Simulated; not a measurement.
# LiH2: a trial structure relaxed, part 2 of 3

Aim: relax a trial structure of LiH2 and see where it ends.

DFT PBE, scalar-relativistic, plane waves, PAW.

**3. Relaxation on the finer mesh**

The input, input.yaml:

```yaml
crystal:
  lattice:
    - [2.71777195, 0.0, 0.0]
    - [-1.35888597, 2.35365955, 0.0]
    - [0.0, 0.0, 4.72701253]
  atoms:
    - { symbol: Li, position: [0.0, 0.0, 0.0] }
    - { symbol: H, position: [0.66666667, 0.33333333, 0.74681187] }
    - { symbol: H, position: [0.33333333, 0.66666667, 0.25318813] }
basis:
  ecutwfc: 420
kpoints:
  mp_grid: { grid: [21, 21, 10] }
hamiltonian:
  xc: pbe
scf:
  occupations: { method: gaussian, width: 0.1 }
output:
  forces: true
  stress: true
  eigenvalues: true
  write_density: true
  write_potential: true
  elf: true
  volumetric_format: npy
relax:
  adjacent_minimum: "off"
  f_tol: 0.01
  max_steps: 80
  cell: { stress_tol: 0.05 }
```

On the command line:

```bash
dft run input.yaml --threads 1 --pin off --max-ram 2048MiB --backend cpu --events-out ev --progress --plain --runs-dir out
```

Output:

```text
Warning: RAYON_NUM_THREADS=1 ignored (pool sized by the plan → 1); use --threads N
Engine: dft, aarch64-unknown-linux-gnu
Pseudopotentials: kind: paw
Pseudopotential: Li, paw, valence charge 3, recommended cutoff 420 eV (normal), Li.paw
Pseudopotential: H, paw, valence charge 1, recommended cutoff 420 eV (normal), H.paw
Functional definition: PBE
  parameter kappa = 0.804
  parameter beta = 0.06672455060314922
  exchange = pbe_x(kappa = kappa, mu = beta*pi^2/3)
  correlation = pbe_c(beta = beta)
Crystal: 3 atoms, lattice volume = 30.237 Å³
Basis set: ecut = 420 eV, 597 PW (Γ), exchange–correlation on 40×40×64 points (8 copies of the dense FFT grid, shifted against one another)
Bands: 7, of which v1, the nominal top of the filled ones, is band 3 counted from 1 (2 counted from 0)
Symmetry: 12 space group operations
Space group: P-3m1 (ITA 164), of the structure as read, at distance tolerance 3.1e-5 Å
k-points: 436 of 4410
Non-local potential: Li, projectors of the file, l = 0: 3, l = 1: 2, l = 2: 1
Non-local potential: H, projectors of the file, l = 0: 2, l = 1: 1
PAW form: soft (Blöchl's): semilocal exchange-correlation on the pseudo side does not see the compensation charge
PAW one-centre angular grid: Li, 110 points (default); XC on 64 Gauss nodes
PAW one-centre angular grid: H, 110 points (default); XC on 64 Gauss nodes
Initial density: superposition of atomic densities (neutral atoms: chi_scale 0, normalization atom), corrected by the library's trained network
Initial wavefunctions: pseudopotential atomic-orbital guess
Functional: x = pbe(κ = 0.804, μ = 0.2195149727645171), c = pbe(β = 0.06672455060314922)
SCF iter   1: F=—  HF=-234.705436 eV  |F-HF|=—  |Δ(HF+E_count)|=         —  Δρ=6.43e-3  dr2=1.21e-2  ethr=1.77e-3  ⟨swp⟩=4.7  Hψ=21749  notcnv=0
preconditioner: auto → none  [metal: Δε(μ)=0.009 eV  Ē_g=11.195 eV  σ=0.100 eV  W_gap=0.05  n_scr=2 (ndim 8)  ℏωp=11.7 eV  f_vac=0.000  D(μ)=0.66/eV (n_scr^D=2)  sad-step TF]
SCF iter   2: F=—  HF=-234.704132 eV  |F-HF|=—  |Δ(HF+E_count)|=   1.30e-3  Δρ=4.13e-3  dr2=5.39e-3  ethr=2.41e-4  ⟨swp⟩=1.0  Hψ=6540  notcnv=0
SCF iter   3: F=—  HF=-234.702862 eV  |F-HF|=—  |Δ(HF+E_count)|=   1.27e-3  Δρ=3.33e-4  dr2=2.11e-5  ethr=1.08e-4  ⟨swp⟩=1.7  Hψ=3438  notcnv=0
SCF iter   4: F=—  HF=-234.702873 eV  |F-HF|=—  |Δ(HF+E_count)|=   1.18e-5  Δρ=8.47e-5  dr2=9.21e-7  ethr=4.22e-7  ⟨swp⟩=2.1  Hψ=3539  notcnv=0
iter 5 did not close the SCF: its close was put off for the readings that it lacked (scf_convergence_deferred on its scf_iter line)
SCF iter   5: F=-234.702875 eV  HF=-234.702875 eV  |F-HF|=3.36e-8  |Δ(HF+E_count)|=   1.92e-6  Δρ=1.29e-5  dr2=3.79e-8  ethr=1.84e-8  ⟨swp⟩=2.0  Hψ=3638  notcnv=0
SCF iter   6: F=-234.702875 eV  HF=-234.702875 eV  |F-HF|=2.53e-10  |Δ(HF+E_count)|=   4.27e-8  Δρ=9.40e-7  dr2=1.84e-10  ethr=7.58e-10  ⟨swp⟩=4.8  Hψ=12577  notcnv=0
SCF 1 converged in 6 iterations: F = -234.702875 eV  dr2 = 1.84e-10
relax step   1: F+E_penalty+E_count = -234.70287546 eV  Δ(F+E_penalty+E_count) = +0.000e0 eV  max|allowed force component| = 3.391e-1 eV/Å  Δτ_max = 0.0000 Å  P = -3.488 GPa  Ω = 30.237 Å³  (6 SCF iters, dr2 threshold 1.00e-7 eV, accepted)
Crystal: 3 atoms, lattice volume = 29.358 Å³
Basis set: ecut = 420 eV, 573 PW (Γ), exchange–correlation on 40×40×64 points (8 copies of the dense FFT grid, shifted against one another)
Initial density: handed on by an earlier stage of this run
Initial wavefunctions: those handed on with the density
iter 1 solved again at ethr=6.11e-4 eV; its pass at ethr=3.10e-3 eV (dr2=3.05e-2 eV) is discarded
SCF iter   1: F=—  HF=-234.785040 eV  |F-HF|=—  |Δ(HF+E_count)|=         —  Δρ=8.54e-3  dr2=3.20e-2  ethr=6.11e-4  ⟨swp⟩=1.0  Hψ=29177  notcnv=0
preconditioner: auto → none  [metal: Δε(μ)=0.018 eV  Ē_g=11.831 eV  σ=0.100 eV  W_gap=0.10  n_scr=2 (ndim 8)  ℏωp=11.9 eV  f_vac=0.000  D(μ)=1.12/eV (n_scr^D=2)]
SCF iter   2: F=—  HF=-234.775107 eV  |F-HF|=—  |Δ(HF+E_count)|=   9.93e-3  Δρ=3.31e-3  dr2=2.78e-3  ethr=6.11e-4  ⟨swp⟩=2.2  Hψ=4749  notcnv=0
SCF iter   3: F=—  HF=-234.774745 eV  |F-HF|=—  |Δ(HF+E_count)|=   3.62e-4  Δρ=7.24e-4  dr2=8.48e-5  ethr=5.57e-5  ⟨swp⟩=1.3  Hψ=3205  notcnv=0
SCF iter   4: F=—  HF=-234.774788 eV  |F-HF|=—  |Δ(HF+E_count)|=   4.25e-5  Δρ=1.45e-5  dr2=6.83e-8  ethr=1.70e-6  ⟨swp⟩=2.0  Hψ=3713  notcnv=0
iter 5 did not close the SCF: its close was put off for the readings that it lacked (scf_convergence_deferred on its scf_iter line)
SCF iter   5: F=-234.774788 eV  HF=-234.774788 eV  |F-HF|=1.84e-9  |Δ(HF+E_count)|=   4.45e-8  Δρ=3.05e-6  dr2=8.60e-10  ethr=1.37e-9  ⟨swp⟩=2.2  Hψ=4184  notcnv=0
SCF iter   6: F=-234.774788 eV  HF=-234.774788 eV  |F-HF|=7.11e-13  |Δ(HF+E_count)|=   2.02e-9  Δρ=2.26e-7  dr2=7.52e-12  ethr=1.72e-11  ⟨swp⟩=4.0  Hψ=11670  notcnv=0
the search or the solves at the SCF's close seem to have found levels that the self-consistency loop had missed (the run counts 1). By its estimate they hold under 1e-12 electrons; where the run keeps them, the occupations were computed again with them
SCF 2 converged in 6 iterations: F = -234.774788 eV  dr2 = 7.52e-12
relax step   2: F+E_penalty+E_count = -234.77478796 eV  Δ(F+E_penalty+E_count) = -7.191e-2 eV  max|allowed force component| = 5.115e-2 eV/Å  Δτ_max = 0.1936 Å  P = -0.322 GPa  Ω = 29.358 Å³  energy of the carried Pulay correction = +6.480e-4 eV  (6 SCF iters, dr2 threshold 3.00e-7 eV, accepted)
Crystal: 3 atoms, lattice volume = 28.560 Å³
Basis set: ecut = 420 eV, 549 PW (Γ), exchange–correlation on 40×40×64 points (8 copies of the dense FFT grid, shifted against one another)
iter 1 solved again at ethr=1.27e-5 eV; its pass at ethr=3.10e-3 eV (dr2=6.35e-4 eV) is discarded
SCF iter   1: F=—  HF=-234.780493 eV  |F-HF|=—  |Δ(HF+E_count)|=         —  Δρ=1.98e-3  dr2=6.21e-4  ethr=1.27e-5  ⟨swp⟩=1.4  Hψ=26966  notcnv=0
preconditioner: auto → none  [metal: Δε(μ)=0.011 eV  Ē_g=11.861 eV  σ=0.100 eV  W_gap=0.06  n_scr=2 (ndim 8)  ℏωp=12.0 eV  f_vac=0.000  D(μ)=0.87/eV (n_scr^D=2)]
SCF iter   2: F=—  HF=-234.780638 eV  |F-HF|=—  |Δ(HF+E_count)|=   1.45e-4  Δρ=9.66e-4  dr2=1.40e-4  ethr=1.24e-5  ⟨swp⟩=1.0  Hψ=3052  notcnv=0
SCF iter   3: F=—  HF=-234.780719 eV  |F-HF|=—  |Δ(HF+E_count)|=   8.15e-5  Δρ=9.02e-5  dr2=1.48e-6  ethr=2.81e-6  ⟨swp⟩=1.5  Hψ=3494  notcnv=0
iter 4 did not close the SCF: its close was put off for the readings that it lacked (scf_convergence_deferred on its scf_iter line)
SCF iter   4: F=-234.780721 eV  HF=-234.780721 eV  |F-HF|=1.93e-8  |Δ(HF+E_count)|=   1.17e-6  Δρ=6.66e-6  dr2=4.14e-9  ethr=2.97e-8  ⟨swp⟩=1.8  Hψ=3478  notcnv=0
iter 5 did not close the SCF: its close was put off for the readings that it lacked (scf_convergence_deferred on its scf_iter line)
SCF iter   5: F=-234.780721 eV  HF=-234.780721 eV  |F-HF|=9.81e-11  |Δ(HF+E_count)|=   2.22e-8  Δρ=3.59e-7  dr2=2.77e-11  ethr=8.28e-11  ⟨swp⟩=2.0  Hψ=3752  notcnv=0
SCF iter   6: F=-234.780721 eV  HF=-234.780721 eV  |F-HF|=2.02e-12  |Δ(HF+E_count)|=  1.22e-10  Δρ=5.61e-8  dr2=3.76e-13  ethr=1.00e-12  ⟨swp⟩=3.0  Hψ=10816  notcnv=0
SCF 3 converged in 6 iterations: F = -234.780721 eV  dr2 = 3.76e-13
relax step   3: F+E_penalty+E_count = -234.78072054 eV  Δ(F+E_penalty+E_count) = -5.933e-3 eV  max|allowed force component| = 2.039e-2 eV/Å  Δτ_max = 0.0475 Å  P = -0.484 GPa  Ω = 28.560 Å³  energy of the carried Pulay correction = +1.252e-3 eV  (6 SCF iters, dr2 threshold 3.00e-7 eV, accepted)
[... from here on, the SCF cycles and remarks between the steps are left out ...]
relax step   4: F+E_penalty+E_count = -234.79089541 eV  Δ(F+E_penalty+E_count) = -1.017e-2 eV  max|allowed force component| = 2.684e-2 eV/Å  Δτ_max = 0.1192 Å  P = -0.073 GPa  Ω = 25.912 Å³  energy of the carried Pulay correction = +3.383e-3 eV  (6 SCF iters, dr2 threshold 3.00e-7 eV, accepted)
relax step   5: F+E_penalty+E_count = -234.80599147 eV  Δ(F+E_penalty+E_count) = -1.510e-2 eV  max|allowed force component| = 1.797e-2 eV/Å  Δτ_max = 0.0634 Å  P = +0.477 GPa  Ω = 24.431 Å³  energy of the carried Pulay correction = +4.664e-3 eV  (6 SCF iters, dr2 threshold 3.00e-7 eV, accepted)
relax step   6: F+E_penalty+E_count = -234.84185590 eV  Δ(F+E_penalty+E_count) = -3.586e-2 eV  max|allowed force component| = 7.382e-2 eV/Å  Δτ_max = 0.0608 Å  P = +0.853 GPa  Ω = 23.353 Å³  energy of the carried Pulay correction = +5.642e-3 eV  (6 SCF iters, dr2 threshold 3.00e-7 eV, accepted)
relax step   7: F+E_penalty+E_count = -234.92213903 eV  Δ(F+E_penalty+E_count) = -8.028e-2 eV  max|allowed force component| = 1.368e-1 eV/Å  Δτ_max = 0.0508 Å  P = +1.053 GPa  Ω = 22.523 Å³  energy of the carried Pulay correction = +6.422e-3 eV  (6 SCF iters, dr2 threshold 3.00e-7 eV, accepted)
relax step   8: F+E_penalty+E_count = -235.02728047 eV  Δ(F+E_penalty+E_count) = -1.051e-1 eV  max|allowed force component| = 1.806e-1 eV/Å  Δτ_max = 0.0436 Å  P = +1.212 GPa  Ω = 21.700 Å³  energy of the carried Pulay correction = +7.220e-3 eV  (6 SCF iters, dr2 threshold 3.00e-7 eV, accepted)
relax step   9: F+E_penalty+E_count = -235.12682926 eV  Δ(F+E_penalty+E_count) = -9.955e-2 eV  max|allowed force component| = 2.391e-1 eV/Å  Δτ_max = 0.0465 Å  P = +1.736 GPa  Ω = 20.737 Å³  energy of the carried Pulay correction = +8.186e-3 eV  (5 SCF iters, dr2 threshold 3.00e-7 eV, accepted)
relax step  10: F+E_penalty+E_count = -235.24075598 eV  Δ(F+E_penalty+E_count) = -1.139e-1 eV  max|allowed force component| = 3.356e-1 eV/Å  Δτ_max = 0.0635 Å  P = +1.420 GPa  Ω = 20.059 Å³  energy of the carried Pulay correction = +8.889e-3 eV  (5 SCF iters, dr2 threshold 3.00e-7 eV, accepted)
relax step  11: F+E_penalty+E_count = -235.32118169 eV  Δ(F+E_penalty+E_count) = -8.043e-2 eV  max|allowed force component| = 4.676e-1 eV/Å  Δτ_max = 0.0963 Å  P = +1.682 GPa  Ω = 19.172 Å³  energy of the carried Pulay correction = +9.838e-3 eV  (5 SCF iters, dr2 threshold 3.00e-7 eV, accepted)
relax step  12: F+E_penalty+E_count = -235.47063305 eV  Δ(F+E_penalty+E_count) = -1.495e-1 eV  max|allowed force component| = 7.670e-1 eV/Å  Δτ_max = 0.1906 Å  P = -0.547 GPa  Ω = 19.406 Å³  energy of the carried Pulay correction = +9.584e-3 eV  (5 SCF iters, dr2 threshold 3.00e-7 eV, accepted)
relax step  13: F+E_penalty+E_count = -235.65976744 eV  Δ(F+E_penalty+E_count) = -1.891e-1 eV  max|allowed force component| = 7.357e-1 eV/Å  Δτ_max = 0.2000 Å  P = -0.424 GPa  Ω = 18.591 Å³  energy of the carried Pulay correction = +1.048e-2 eV  (5 SCF iters, dr2 threshold 3.00e-7 eV, accepted)
relax step  14: F+E_penalty+E_count = -235.77343194 eV  Δ(F+E_penalty+E_count) = -1.137e-1 eV  max|allowed force component| = 3.943e-1 eV/Å  Δτ_max = 0.1904 Å  P = -1.245 GPa  Ω = 18.707 Å³  energy of the carried Pulay correction = +1.035e-2 eV  (5 SCF iters, dr2 threshold 3.00e-7 eV, accepted)
relax step  15: F+E_penalty+E_count = -235.81586024 eV  Δ(F+E_penalty+E_count) = -4.243e-2 eV  max|allowed force component| = 4.545e-2 eV/Å  Δτ_max = 0.1672 Å  P = -0.350 GPa  Ω = 18.388 Å³  energy of the carried Pulay correction = +1.070e-2 eV  (5 SCF iters, dr2 threshold 3.00e-7 eV, accepted)
relax step  16: F+E_penalty+E_count = -235.81809655 eV  Δ(F+E_penalty+E_count) = -2.236e-3 eV  max|allowed force component| = 4.875e-3 eV/Å  Δτ_max = 0.0183 Å  P = -0.036 GPa  Ω = 18.203 Å³  energy of the carried Pulay correction = +1.091e-2 eV  (3 SCF iters, dr2 threshold 3.00e-7 eV, accepted)
relax step  17: F+E_penalty+E_count = -235.81811912 eV  Δ(F+E_penalty+E_count) = -2.256e-5 eV  max|allowed force component| = 6.536e-4 eV/Å  Δτ_max = 0.0019 Å  P = -0.002 GPa  Ω = 18.194 Å³  energy of the carried Pulay correction = +1.092e-2 eV  (3 SCF iters, dr2 threshold 1.85e-8 eV, accepted)
relax step  18: F+E_penalty+E_count = -235.81851057 eV  Δ(F+E_penalty+E_count) = -3.915e-4 eV  max|allowed force component| = 6.553e-4 eV/Å  Δτ_max = 0.0000 Å  P = -0.018 GPa  Ω = 18.194 Å³  stress off target by 1.83e-1 GPa  SCF on the basis re-selected at this cell (its energy is not comparable with the rows above)  (5 SCF iters)
relax step  19: F+E_penalty+E_count = -235.81854128 eV  Δ(F+E_penalty+E_count) = -3.071e-5 eV  max|allowed force component| = 1.559e-4 eV/Å  Δτ_max = 0.0004 Å  P = -0.002 GPa  Ω = 18.182 Å³  energy of the carried Pulay correction = +1.410e-5 eV  (2 SCF iters, dr2 threshold 8.34e-8 eV, accepted)
iter 1 solved again at ethr=3.86e-8 eV; its pass at ethr=3.10e-3 eV (dr2=1.93e-6 eV) is discarded
SCF iter   1: F=—  HF=-235.818516 eV  |F-HF|=—  |Δ(HF+E_count)|=         —  Δρ=1.51e-5  dr2=2.60e-8  ethr=3.86e-8  ⟨swp⟩=2.5  Hψ=30047  notcnv=0
SCF iter   2: F=—  HF=-235.818521 eV  |F-HF|=—  |Δ(HF+E_count)|=   4.61e-6  Δρ=8.07e-6  dr2=7.63e-9  ethr=5.20e-10  ⟨swp⟩=2.0  Hψ=4138  notcnv=0
SCF iter   3: F=—  HF=-235.818521 eV  |F-HF|=—  |Δ(HF+E_count)|=   2.36e-9  Δρ=9.81e-7  dr2=1.12e-10  ethr=1.53e-10  ⟨swp⟩=2.0  Hψ=4133  notcnv=0
SCF iter   4: F=-235.818521 eV  HF=-235.818521 eV  |F-HF|=7.76e-12  |Δ(HF+E_count)|=  2.75e-11  Δρ=3.33e-7  dr2=1.29e-11  ethr=1.00e-12  ⟨swp⟩=4.0  Hψ=7628  notcnv=0
SCF 20 converged in 4 iterations: F = -235.818521 eV  dr2 = 1.29e-11
relax step  20: F+E_penalty+E_count = -235.81852092 eV  Δ(F+E_penalty+E_count) = +2.036e-5 eV  max|allowed force component| = 1.544e-4 eV/Å  Δτ_max = 0.0000 Å  P = -0.003 GPa  Ω = 18.182 Å³  stress off target by 2.73e-3 GPa  SCF on the basis re-selected at this cell (its energy is not comparable with the rows above)  (4 SCF iters)
basis re-selected at this cell: Δ(F+E_penalty+E_count) = +2.036e-5 eV, ΔP = -0.000 GPa vs the last step (what re-selecting the basis moved, of the pressure what is left beyond the Pulay correction that the steps carried, after the strain that the cell walked since its last selection, with what the two solves' SCF thresholds leave and, on support functions, any second-order correction that the steps lacked; it is no measure of the basis error at this ecutwfc). This SCF's stress stands 2.73e-3 GPa from its target on what of the cell is left free (relax.cell.stress_tol is 5.00e-2 GPa) and its largest allowed force component is 1.54e-4 eV/Å (relax.f_tol is 1.00e-2 eV/Å): within both
SCF converged after 4 iterations
Free energy (F): -235.818521 eV
Harris-Foulkes:  -235.818521 eV  (|F-HF|=7.76e-12)
Internal energy: -235.816906 eV  (E = F + TS)
E sigma→0 (E₀):  -235.817714 eV
Entropy (-TS):   -0.001614 eV (-0.538 meV/atom)
Fermi energy:    2.998980 eV
--- Per-component energies (eV) ---
  E_band       = -91.760765
  E_kinetic    = 48.492057
  E_local      = -125.133304  (includes V_loc(G=0)·N_el)
  E_nonlocal   = -30.577172
  E_hartree    = 33.263492
  E_xc         = -28.783171
  E_vxc        = -37.253072  (∫ρ·V_xc dr)
  E_paw        = -21.894138  (= ΣΔE_a)
  E_vpaw       = -13.814178  (= ΣTr[D̂ρ^β])
  E_aug_tail   = -0.002088  (compensation charges beyond the density's cutoff)
  E_ewald      = -111.182582
  E_smearing   = -0.001614  (= −TS)
  E_closure    = 0.000000  (closes the sum)
  Σ components = -235.818521   (vs F -235.818521, Δ=0.00e0)
--- Forces (eV/Å), atoms counted from 1 ---
  atom   1  Li    -0.00000000     0.00000000     0.00000000
  atom   2  H      0.00000000    -0.00000000     0.00015444
  atom   3  H     -0.00000000     0.00000000    -0.00015444
  max |Σ_I F_I| component: 3.27e-32 eV/Å
--- Stress (GPa, compression-positive) ---
       -0.002730       0.000000      -0.000000
        0.000000      -0.002730      -0.000000
       -0.000000      -0.000000      -0.002368
  P = ⅓ Tr σ = -0.0026 GPa (-0.026 kbar)
--- Band table (eV; the first three rows and the last of 436) ---
  k-point 0: bands = ["-43.2850", "-6.6941", "8.5871", "15.1956", "15.1956", "16.5567", "17.4485"]
  k-point 1: bands = ["-43.2791", "-6.5422", "8.7241", "13.3053", "15.4293", "15.4293", "17.6896"]
  k-point 2: bands = ["-43.2639", "-6.1079", "9.1061", "9.9017", "16.1245", "16.1245", "18.4104"]
  k-point 435: bands = ["-43.2006", "1.5615", "1.5615", "6.6383", "8.0637", "8.0637", "17.1640"]
--- Relaxed structure (18 steps of the walk, 18 accepted, 2 SCFs on fresh bases) ---
  F+E_penalty+E_count = -235.81852092 eV   max|allowed force component| = 1.544e-4 eV/Å   (the final SCF, on the basis selected at the relaxed cell)
  cell:  # Å, volume = 18.1818 Å³
    - [2.916032514029698, -3.097338933054251e-9, -7.840536983531547e-33]
    - [-1.4580162543324748, 2.5253582369597902, -1.2824613541336084e-32]
    - [-1.36370222907244e-32, -3.3629871041947157e-32, 2.4690082385864285]
  atoms:
    - { symbol: Li, position: [-7.641378475135174e-34, -8.688440583271048e-34, -1.957231651032448e-18] }
    - { symbol: H, position: [0.6666666666666667, 0.3333333333333333, 0.4999853021378088] }
    - { symbol: H, position: [0.3333333333333333, 0.6666666666666665, 0.5000146978621911] }
```

Wall time 1.8 min (1 thread of Arm Neoverse V2, shared host); peak memory 0.4 GiB.

Relaxation path:

| step | energy from step 1 (eV/cell) | largest force component (eV/Å) | pressure (GPa) | volume (Å³) |
| --- | --- | --- | --- | --- |
| 1 | 0.0000 | 0.3391 | -3.49 | 30.24 |
| 2 | -0.0719 | 0.0512 | -0.32 | 29.36 |
| 3 | -0.0778 | 0.0204 | -0.48 | 28.56 |
| 4 | -0.0880 | 0.0268 | -0.07 | 25.91 |
| 5 | -0.1031 | 0.0180 | 0.48 | 24.43 |
| 6 | -0.1390 | 0.0738 | 0.85 | 23.35 |
| 7 | -0.2193 | 0.1368 | 1.05 | 22.52 |
| 8 | -0.3244 | 0.1806 | 1.21 | 21.70 |
| 9 | -0.4240 | 0.2391 | 1.74 | 20.74 |
| 10 | -0.5379 | 0.3356 | 1.42 | 20.06 |
| 11 | -0.6183 | 0.4676 | 1.68 | 19.17 |
| 12 | -0.7678 | 0.7670 | -0.55 | 19.41 |
| 13 | -0.9569 | 0.7357 | -0.42 | 18.59 |
| 14 | -1.0706 | 0.3943 | -1.25 | 18.71 |
| 15 | -1.1130 | 0.0455 | -0.35 | 18.39 |
| 16 | -1.1152 | 0.0049 | -0.04 | 18.20 |
| 17 | -1.1152 | 0.0007 | 0.00 | 18.19 |
| 18 | -1.1156 | 0.0007 | -0.02 | 18.19 |
| 19 | -1.1157 | 0.0002 | 0.00 | 18.18 |
| 20 | -1.1156 | 0.0002 | 0.00 | 18.18 |

Step 1 is the start. Steps 18, 20 each repeat the geometry before them on a plane-wave basis chosen anew, so the energy can jump there without any move.

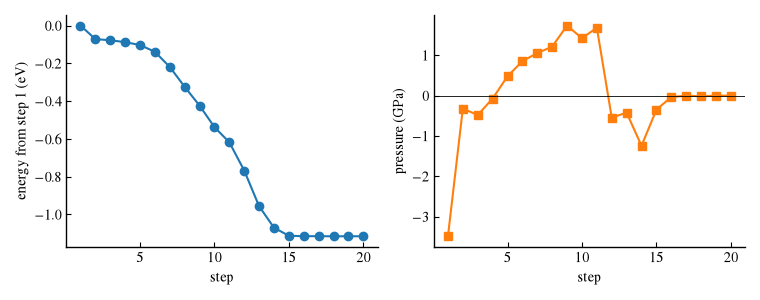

Energy and pressure along the relaxation.

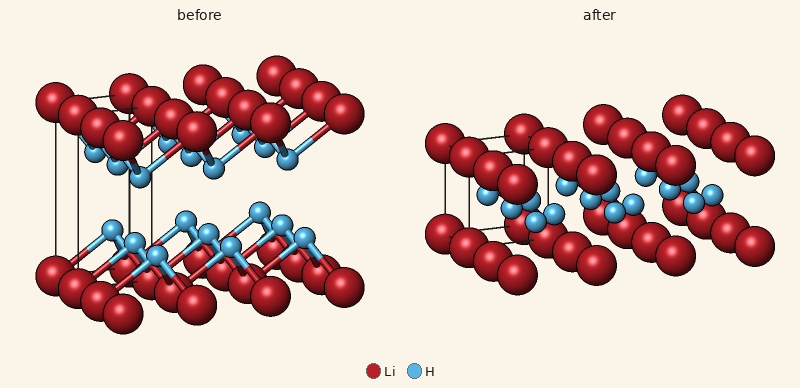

Before and after, at one scale.

|  | before | after | change |
| --- | --- | --- | --- |
| a (Å) | 2.718 | 2.916 | +7.3 % |
| b (Å) | 2.718 | 2.916 | +7.3 % |
| c (Å) | 4.727 | 2.469 | -47.8 % |
| volume (Å³/atom) | 10.08 | 6.06 | -39.9 % |
| shortest distance (Å) | 1.973 | 1.684 | -14.7 % |
| space group (0.01 Å) | P-3m1 | P6/mmm | changed |

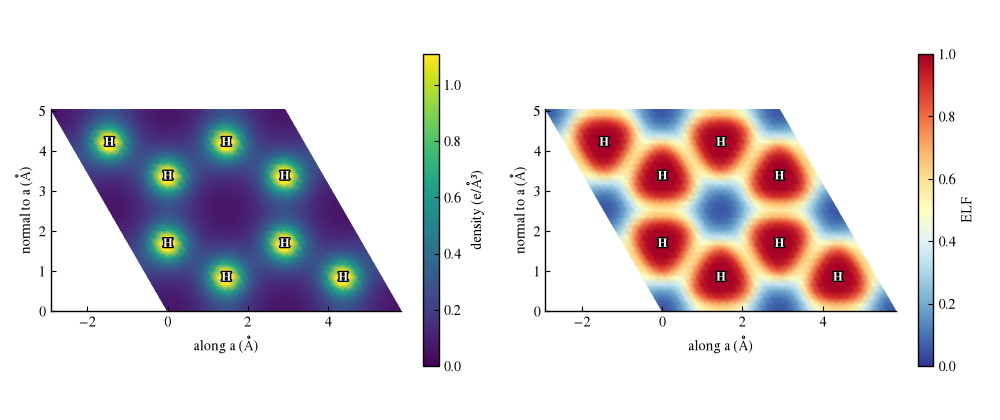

Density (left) and ELF (right) in a lattice plane of the grid's cell (edges 2.92 and 2.92 Å, at 0.500 of the third edge), which holds H. Only atoms in the plane are labelled; the density scale stops at 1.11 e/Å³. Both are smooth fields of the valence electrons: close to the nuclei they are not physical.

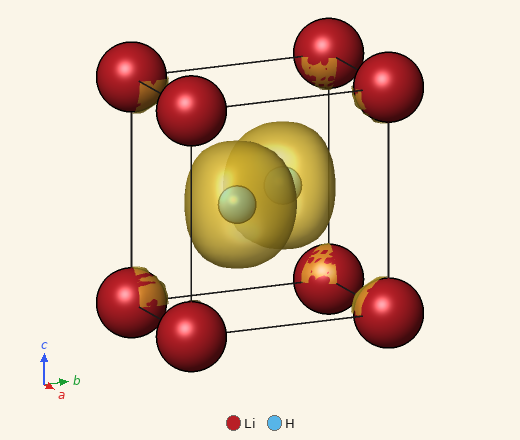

Surface of ELF = 0.85, drawn in one cell.

Outside the cores ELF peaks at 1.00 at H.

(Continued in part 3 of 3.)
